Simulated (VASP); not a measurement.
# A VASP study of InSe (AM05): structure first, properties next, part 6 of 9

Aim: relax InSe, then compute properties on the relaxed cell. The start is a computed cell from the Materials Project.

VASP 6.6.1, plane waves and PAW; the level of theory is named at each step.

So far, least gap on mesh and path (eV): step 5 (band structure (AM05)) 1.07.

## (9) Core levels (AM05)

Level of this step: AM05; plane waves and PAW (In_d, Se) (VASP).

Core levels shift with the potential at each site, so they tell like atoms on unlike sites apart.

The input, INCAR:

```
SYSTEM = InSe
PREC = Accurate
ENCUT = 400
EDIFF = 1E-06
NELM = 100
ISMEAR = 0
SIGMA = 0.05
LREAL = .FALSE.
ALGO = Normal
GGA = AM
NBANDS = 47
LORBIT = 11
LWAVE = .FALSE.
LCHARG = .FALSE.
KPAR = 4
ICORELEVEL = 1
```

The input, POSCAR:

```
InSe
1.0
    4.0216397993      0.0000000000      0.0000000000
   -2.0108198997      3.4828422311      0.0000000000
    0.0000000000      0.0000000000     18.9807636430
In Se
4 4
Direct
    0.0000000000      0.0000000000      0.5732770404
    0.0000000000      0.0000000000      0.4267229596
    0.3333333300      0.6666666700      0.9266888843
    0.3333333300      0.6666666700      0.0733111157
    0.6666666700      0.3333333300      0.8596825362
    0.6666666700      0.3333333300      0.1403174638
    0.3333333300      0.6666666700      0.6402509631
    0.3333333300      0.6666666700      0.3597490369
```

The input, KPOINTS:

```
Automatic mesh
0
Gamma
7 7 2
0 0 0
```

PAW data sets: In_d and Se (PBE family, release 64).

The run is started by

```sh
> mpirun -np 4 vasp_std
```

Log:

```text
[... set-up lines as in an earlier step ...]
 entering main loop
       N       E                     dE             d eps       ncg     rms          rms(c)
[... 12 cycles as in an earlier step ...]
DAV:  13    -0.292167446358E+02   -0.35671E-04   -0.53161E-05  1780   0.296E-02    0.856E-03
DAV:  14    -0.292167453252E+02   -0.68941E-06   -0.39423E-06  1632   0.256E-02
   1 F= -.29216745E+02 E0= -.29216745E+02  d E =-.286267E-16
```

It took 25 s on 4 MPI ranks of Intel Xeon 6975P-C (Granite Rapids), shared host; peak memory 1.4 GiB; 95 s of CPU time.

Parts of OUTCAR (step 9):

```text
   NELECT =      76.0000    total number of electrons

 the core state eigenenergies are
   1-  1s -27740.7645  2s  -4147.2784  2p  -3721.2605  3s   -781.2052  3p   -641.7597
       3d   -425.4312  4s   -112.4801  4p    -70.9521
   2-  1s -27740.7645  2s  -4147.2784  2p  -3721.2605  3s   -781.2052  3p   -641.7597
       3d   -425.4312  4s   -112.4801  4p    -70.9521
   3-  1s -27740.7623  2s  -4147.2760  2p  -3721.2582  3s   -781.2027  3p   -641.7572
       3d   -425.4287  4s   -112.4776  4p    -70.9495
   4-  1s -27740.7623  2s  -4147.2760  2p  -3721.2582  3s   -781.2027  3p   -641.7572
       3d   -425.4287  4s   -112.4776  4p    -70.9495
   5-  1s -12494.4980  2s  -1598.0166  2p  -1404.3648  3s   -204.6924  3p   -144.1636
       3d    -44.3512
   6-  1s -12494.4980  2s  -1598.0166  2p  -1404.3648  3s   -204.6924  3p   -144.1636
       3d    -44.3512
   7-  1s -12494.5005  2s  -1598.0192  2p  -1404.3674  3s   -204.6951  3p   -144.1664
       3d    -44.3540
   8-  1s -12494.5005  2s  -1598.0192  2p  -1404.3674  3s   -204.6951  3p   -144.1664
       3d    -44.3540

 E-fermi :   2.7277

 k-point     1 :       0.0000    0.0000    0.0000
  band No.  band energies     occupation
    ...
     34       1.7230      2.00000
     35       1.7425      2.00000
     36       1.7425      2.00000
     37       1.8373      2.00000
     38       2.4541      2.00000
     39       3.5264      0.00000
     40       4.0694      0.00000
     41       4.9248      0.00000
     42       4.9738      0.00000
     43       7.1848      0.00000
    ...

  Total       -0.0104187     -0.0104187      0.0185396      0.0000000      0.0000000      0.0000000
  in kB       -0.0627876     -0.0627876      0.1117277      0.0000000      0.0000000      0.0000000
  external PRESSURE =      -0.0046158 kB  Pullay stress =       0.0000000 kB

 POSITION                                       TOTAL-FORCE (eV/Angst)
 -----------------------------------------------------------------------------------
      0.00000      0.00000     10.88124        -0.000000      0.000000     -0.000732
      0.00000      0.00000      8.09953        -0.000000      0.000000      0.000732
     -0.00000      2.32189     17.58926        -0.000000     -0.000000      0.002918
     -0.00000      2.32189      1.39150        -0.000000      0.000000     -0.002918
      2.01082      1.16095     16.31743         0.000000     -0.000000      0.009616
      2.01082      1.16095      2.66333        -0.000000     -0.000000     -0.009616
     -0.00000      2.32189     12.15245         0.000000      0.000000     -0.004938
     -0.00000      2.32189      6.82831         0.000000      0.000000      0.004938
 -----------------------------------------------------------------------------------
    total drift:                                0.000017     -0.000010      0.000000

  FREE ENERGIE OF THE ION-ELECTRON SYSTEM (eV)
  ---------------------------------------------------
  free  energy   TOTEN  =       -29.2167453252 eV

  energy  without entropy=      -29.2167453252  energy(sigma->0) =      -29.21674533

[... 9 parts as in an earlier step ...]

[... 7 further parts left out ...]
```

These are scalar-relativistic Kohn-Sham levels of the ground state, with no core hole, so they are not binding energies.

This step gave:

| Quantity | Value |
| --- | --- |
| SCF cycles | 14 |
| bands | 47 |
| irreducible k-points | 16 |
| Fermi energy | 2.728 eV |
| pressure | -4.62e-4 GPa |
| gap on the k-mesh | 1.072 eV |
| least direct gap on the k-mesh | 1.072 eV |

Kohn-Sham core levels. Core levels, by row, the first 40 of 56 rows:

| atom | shell | level below the valence-band top (eV) |
| --- | --- | --- |
| In1 | 1s | 27743 |
| In1 | 2s | 4150 |
| In1 | 2p | 3724 |
| In1 | 3s | 783.7 |
| In1 | 3p | 644.2 |
| In1 | 3d | 427.9 |
| In1 | 4s | 114.9 |
| In1 | 4p | 73.41 |
| In2 | 1s | 27743 |
| In2 | 2s | 4150 |
| In2 | 2p | 3724 |
| In2 | 3s | 783.7 |
| In2 | 3p | 644.2 |
| In2 | 3d | 427.9 |
| In2 | 4s | 114.9 |
| In2 | 4p | 73.41 |
| In3 | 1s | 27743 |
| In3 | 2s | 4150 |
| In3 | 2p | 3724 |
| In3 | 3s | 783.7 |
| In3 | 3p | 644.2 |
| In3 | 3d | 427.9 |
| In3 | 4s | 114.9 |
| In3 | 4p | 73.4 |
| In4 | 1s | 27743 |
| In4 | 2s | 4150 |
| In4 | 2p | 3724 |
| In4 | 3s | 783.7 |
| In4 | 3p | 644.2 |
| In4 | 3d | 427.9 |
| In4 | 4s | 114.9 |
| In4 | 4p | 73.4 |
| Se5 | 1s | 12497 |
| Se5 | 2s | 1600 |
| Se5 | 2p | 1407 |
| Se5 | 3s | 207.1 |
| Se5 | 3p | 146.6 |
| Se5 | 3d | 46.81 |
| Se6 | 1s | 12497 |
| Se6 | 2s | 1600 |

Atoms of one element give levels within 0.1 eV of each other.

## (10) Bands along the symmetry lines (AM05 + SOC)

This step: AM05, spin-orbit coupling; plane waves and PAW (In_d, Se) (VASP 6.6.1).

Levels along the symmetry lines show where the bands peak and cross; KPOINTS_OPT computes them in the converged potential. Spin-orbit coupling needs spinors and the noncollinear program, where each band holds one electron.

The input, INCAR:

```
SYSTEM = InSe
PREC = Accurate
ENCUT = 400
EDIFF = 1E-06
NELM = 100
ISMEAR = 0
SIGMA = 0.05
LREAL = .FALSE.
ALGO = Normal
GGA = AM
LNONCOLLINEAR = .TRUE.
MAGMOM = 0 0 0 0 0 0 0 0 0 0 0 0 0 0 0 0 0 0 0 0 0 0 0 0
NBANDS = 94
GGA_COMPAT = .FALSE.
LASPH = .TRUE.
LSORBIT = .TRUE.
LORBIT = 11
LWAVE = .FALSE.
LCHARG = .FALSE.
KPAR = 2
NCORE = 2
```

POSCAR is that of step 9.

The input, KPOINTS:

```
Automatic mesh
0
Gamma
5 5 1
0 0 0
```

The input, KPOINTS_OPT:

```
Line mode
12
Line-mode
Reciprocal
  0.00000000   0.00000000   0.00000000 GAMMA
  0.50000000   0.00000000   0.00000000 M

  0.50000000   0.00000000   0.00000000 M
  0.33333333   0.33333333   0.00000000 K

  0.33333333   0.33333333   0.00000000 K
  0.00000000   0.00000000   0.00000000 GAMMA

  0.00000000   0.00000000   0.00000000 GAMMA
  0.00000000   0.00000000   0.50000000 A

  0.00000000   0.00000000   0.50000000 A
  0.50000000   0.00000000   0.50000000 L

  0.50000000   0.00000000   0.50000000 L
  0.33333333   0.33333333   0.50000000 H

  0.33333333   0.33333333   0.50000000 H
  0.00000000   0.00000000   0.50000000 A

  0.50000000   0.00000000   0.50000000 L
  0.50000000   0.00000000   0.00000000 M

  0.33333333   0.33333333   0.00000000 K
  0.33333333   0.33333333   0.50000000 H
```

The run is started by

```sh
> mpirun -np 4 vasp_ncl
```

Log:

```text
[banner, memory and clock lines left out]
running    4 mpi-ranks, on    1 nodes
 distrk:  each k-point on    2 cores,    2 groups
 distr:  one band on    2 cores,    1 groups

 POSCAR found type information on POSCAR InSe
 POSCAR found :  2 types and       8 ions
 [... a notice as in an earlier step ...]

 LDA part: xc-table for (Slater+PW92), standard interpolation
 POSCAR, INCAR and KPOINTS ok, starting setup
 FFT: planning ... GRIDC
 FFT: planning ... GRID_SOFT
 FFT: planning ... GRID
 WAVECAR not read
 entering main loop
       N       E                     dE             d eps       ncg     rms          rms(c)
DAV:   1     0.749885382332E+03    0.74989E+03   -0.28591E+04  1316   0.146E+03
DAV:   2     0.975019169193E+02   -0.65238E+03   -0.63198E+03  1340   0.405E+02
DAV:   3    -0.201341823184E+02   -0.11764E+03   -0.11342E+03  1530   0.197E+02
DAV:   4    -0.298768410756E+02   -0.97427E+01   -0.96042E+01  1552   0.550E+01
DAV:   5    -0.303257461804E+02   -0.44891E+00   -0.44765E+00  1632   0.113E+01    0.102E+01
DAV:   6    -0.294454134944E+02    0.88033E+00   -0.13424E+00  1746   0.174E+01    0.555E+00
DAV:   7    -0.294071296031E+02    0.38284E-01   -0.10690E+00  1984   0.614E+00    0.182E+00
DAV:   8    -0.294032819423E+02    0.38477E-02   -0.10277E-01  1730   0.295E+00    0.134E+00
DAV:   9    -0.294063488601E+02   -0.30669E-02   -0.28788E-02  2008   0.114E+00    0.699E-01
DAV:  10    -0.294073185991E+02   -0.96974E-03   -0.74136E-03  1784   0.858E-01    0.169E-01
DAV:  11    -0.294077741286E+02   -0.45553E-03   -0.13995E-03  1720   0.215E-01    0.731E-02
DAV:  12    -0.294079908826E+02   -0.21675E-03   -0.20852E-04  1552   0.644E-02    0.323E-02
DAV:  13    -0.294080546014E+02   -0.63719E-04   -0.62784E-05  1816   0.382E-02    0.130E-02
DAV:  14    -0.294080744634E+02   -0.19862E-04   -0.18807E-05  1344   0.156E-02    0.512E-03
DAV:  15    -0.294080774016E+02   -0.29382E-05   -0.16158E-06  1160   0.114E-02    0.200E-03
DAV:  16    -0.294080792917E+02   -0.18902E-05   -0.29757E-06  1112   0.730E-03    0.119E-03
DAV:  17    -0.294080793903E+02   -0.98563E-07   -0.11513E-07   984   0.258E-03
   1 F= -.29408079E+02 E0= -.29408079E+02  d E =-.323086E-16  mag=    -0.0000     0.0000     0.0000
 Start KPOINTS_OPT (optional k-point list driver)
k-point batch [1-7\108]
       N       E                     dE             ncg
DAV:   1     0.182345508966E+04   -0.21987E+03     1324
DAV:   2    -0.278840330442E+04   -0.46119E+04     1364
DAV:   3    -0.365451776294E+04   -0.86611E+03     1564
DAV:   4    -0.372397616064E+04   -0.69458E+02     1592
DAV:   5    -0.372671206341E+04   -0.27359E+01     1648
DAV:   6    -0.372685478048E+04   -0.14272E+00     2170
DAV:   7    -0.372685777995E+04   -0.29995E-02     2040
DAV:   8    -0.372685789966E+04   -0.11971E-03     2032
DAV:   9    -0.372685790496E+04   -0.52991E-05     1568
DAV:  10    -0.372685790520E+04   -0.24570E-06     1088
[...]
k-point batch [106-108\108]
       N       E                     dE             ncg
DAV:   1     0.935177440903E+04   -0.59194E+04      564
DAV:   2     0.741683865512E+04   -0.19349E+04      572
DAV:   3     0.708676755431E+04   -0.33007E+03      636
DAV:   4     0.706048585986E+04   -0.26282E+02      664
DAV:   5     0.705930355632E+04   -0.11823E+01      672
DAV:   6     0.705924316815E+04   -0.60388E-01      880
DAV:   7     0.705924084337E+04   -0.23248E-02      880
DAV:   8     0.705924077709E+04   -0.66277E-04      880
DAV:   9     0.705924077431E+04   -0.27840E-05      648
DAV:  10     0.705924077419E+04   -0.11955E-06      408
```

Run time: 10 min. Hardware: 4 MPI ranks; peak memory 1.9 GiB; 39 min of CPU time.

OUTCAR, selected parts (step 10):

```text
   k-points           NKPTS =      7   k-points in BZ     NKDIM =      7   number of bands    NBANDS=     94

   NELECT =      76.0000    total number of electrons

 E-fermi :   2.7772

 k-point     1 :       0.0000    0.0000    0.0000
  band No.  band energies     occupation
    ...
     72       1.8902      1.00000
     73       1.9265      1.00000
     74       1.9265      1.00000
     75       2.4980      1.00000
     76       2.4980      1.00000
     77       3.5348      0.00000
     78       3.5348      0.00000
     79       4.0779      0.00000
     80       4.0779      0.00000
     81       4.9177      0.00000
    ...

  Total        0.0816400      0.0816400     -0.0170644     -0.0000000      0.0000000     -0.0000000
  in kB        0.4919977      0.4919977     -0.1028372     -0.0000000      0.0000000     -0.0000000
  external PRESSURE =       0.2937194 kB  Pullay stress =       0.0000000 kB

 POSITION                                       TOTAL-FORCE (eV/Angst)
 -----------------------------------------------------------------------------------
      0.00000      0.00000     10.88124         0.000000      0.000000     -0.008609
      0.00000      0.00000      8.09953         0.000000      0.000000      0.008609
     -0.00000      2.32189     17.58926        -0.000000      0.000000      0.011316
     -0.00000      2.32189      1.39150        -0.000000      0.000000     -0.011316
      2.01082      1.16095     16.31743         0.000000     -0.000000      0.012600
      2.01082      1.16095      2.66333         0.000000     -0.000000     -0.012600
     -0.00000      2.32189     12.15245        -0.000000     -0.000000     -0.007953
     -0.00000      2.32189      6.82831        -0.000000     -0.000000      0.007953
 -----------------------------------------------------------------------------------
    total drift:                                0.000018     -0.000010      0.000000

  FREE ENERGIE OF THE ION-ELECTRON SYSTEM (eV)
  ---------------------------------------------------
  free  energy   TOTEN  =       -29.4080793903 eV

  energy  without entropy=      -29.4080793903  energy(sigma->0) =      -29.40807939

 Spin-Orbit-Coupling matrix elements
 Ion:    1  E_soc:     -0.0710360
 Ion:    2  E_soc:     -0.0710360
 Ion:    3  E_soc:     -0.0710171
 Ion:    4  E_soc:     -0.0710171
 Ion:    5  E_soc:     -0.0413544
 Ion:    6  E_soc:     -0.0413544
 Ion:    7  E_soc:     -0.0413482
 Ion:    8  E_soc:     -0.0413482

 magnetization (x)
# of ion       s       p       d       tot
------------------------------------------
    1       -0.000  -0.000   0.000  -0.000
    2        0.000   0.000  -0.000   0.000
    3        0.000   0.000   0.000   0.000
    4        0.000   0.000   0.000   0.000
    5        0.000   0.000   0.000   0.000
    6       -0.000   0.000  -0.000  -0.000
    7       -0.000  -0.000   0.000  -0.000
    8        0.000   0.000  -0.000   0.000
--------------------------------------------------
tot         -0.000  -0.000   0.000  -0.000

 magnetization (y)
# of ion       s       p       d       tot
------------------------------------------
    1        0.000  -0.000   0.000  -0.000
    2        0.000   0.000   0.000   0.000
    3        0.000   0.000   0.000   0.000
    4        0.000  -0.000   0.000  -0.000
    5        0.000   0.000   0.000   0.000
    6        0.000   0.000   0.000   0.000
    7        0.000   0.000   0.000   0.000
    8        0.000   0.000   0.000   0.000
--------------------------------------------------
tot          0.000  -0.000   0.000  -0.000

 magnetization (z)
# of ion       s       p       d       tot
------------------------------------------
    1       -0.000  -0.000  -0.000  -0.000
    2       -0.000   0.000  -0.000  -0.000
    3        0.000   0.000   0.000   0.000
    4        0.000   0.000   0.000   0.000
    5        0.000  -0.000   0.000  -0.000
    6        0.000  -0.000   0.000  -0.000
    7       -0.000  -0.000   0.000  -0.000
    8        0.000   0.000   0.000   0.000
--------------------------------------------------
tot         -0.000  -0.000   0.000  -0.000

[... 6 parts as in an earlier step ...]

[... 10 further parts left out ...]
```

LASPH is switched on together with spin-orbit coupling, so the change from the scalar run holds both.

This step gave:

| Item | Value |
| --- | --- |
| SCF cycles | 17 |
| bands | 94 |
| irreducible k-points | 7 |
| free energy (TOTEN) | -29.41 eV |
| Fermi energy | 2.777 eV |
| pressure | 0.02937 GPa |
| least gap on mesh and path | 1.037 eV |
| least direct gap on mesh and path | 1.037 eV |

On-site spin-orbit energy by atom:

| atom | on-site spin-orbit energy (eV) |
| --- | --- |
| In1 | -0.0710 |
| In2 | -0.0710 |
| In3 | -0.0710 |
| In4 | -0.0710 |
| Se5 | -0.0414 |
| Se6 | -0.0414 |
| Se7 | -0.0413 |
| Se8 | -0.0413 |

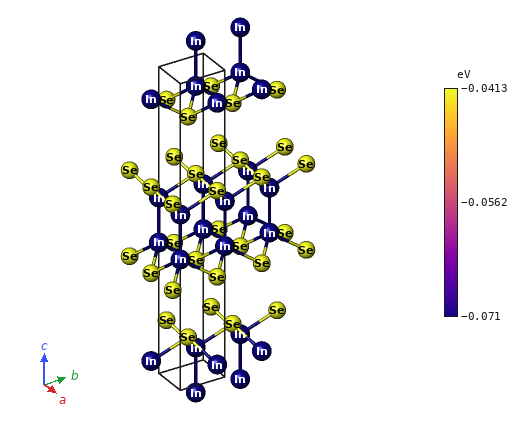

Atoms coloured by on-site spin-orbit energy. 1×2×1 cells are drawn. Some periodic images of atoms are drawn too.

Electronic bands along the path, in eV, zero at the valence-band top; v1 is the highest filled band, c1 the lowest empty one:

```
    point     v4     v3     v2     v1    c1    c2    c3    c4
        Γ  -0.57  -0.57   0.00   0.00  1.04  1.04  1.58  1.58
        M  -1.26  -1.26  -1.19  -1.19  1.92  1.92  1.93  1.93
        K  -1.45  -1.44  -1.36  -1.35  2.28  2.28  2.30  2.31
        Γ  -0.57  -0.57   0.00   0.00  1.04  1.04  1.58  1.58
        A  -0.33  -0.33  -0.33  -0.33  1.34  1.34  1.35  1.35
        L  -1.22  -1.22  -1.21  -1.21  1.87  1.87  1.92  1.92
        H  -1.45  -1.41  -1.36  -1.33  2.27  2.29  2.29  2.31
        A  -0.33  -0.33  -0.33  -0.33  1.34  1.34  1.35  1.35
jump to L  -1.22  -1.22  -1.21  -1.21  1.87  1.87  1.92  1.92
        M  -1.26  -1.26  -1.19  -1.19  1.92  1.92  1.93  1.93
jump to K  -1.45  -1.44  -1.36  -1.35  2.28  2.28  2.30  2.31
        H  -1.45  -1.41  -1.36  -1.33  2.27  2.29  2.29  2.31
```

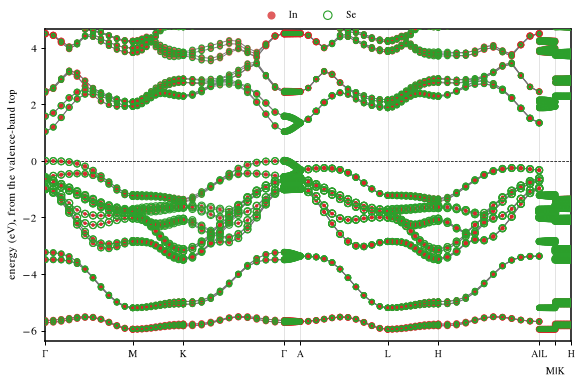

Electronic bands along the path; dots are coloured as in the legend, and their area grows with the weight.

The gap moves by -0.03 eV against AM05, which ran on another mesh.

(Part 6 of 9 ends here.)

[Lines on the potential files, build, host, timing and source positions are cut from VASP's logs without a mark.]

[Logs are printed without paths, hosts, clocks, repeated set-up lines and the standing remarks that a program may print on its own settings, such as how far it seeks lower states.]

[Hosts, paths, dates, database ids (printed as entryN), source tags and the programs' standing remarks are cut or masked in the printed files.]

[A measured line is paired with the nearest computed mode of its activity, which favours agreement.]

[In band tables of VASP the shares of atoms and orbitals are scaled to a sum of 1 inside the atoms' spheres.]
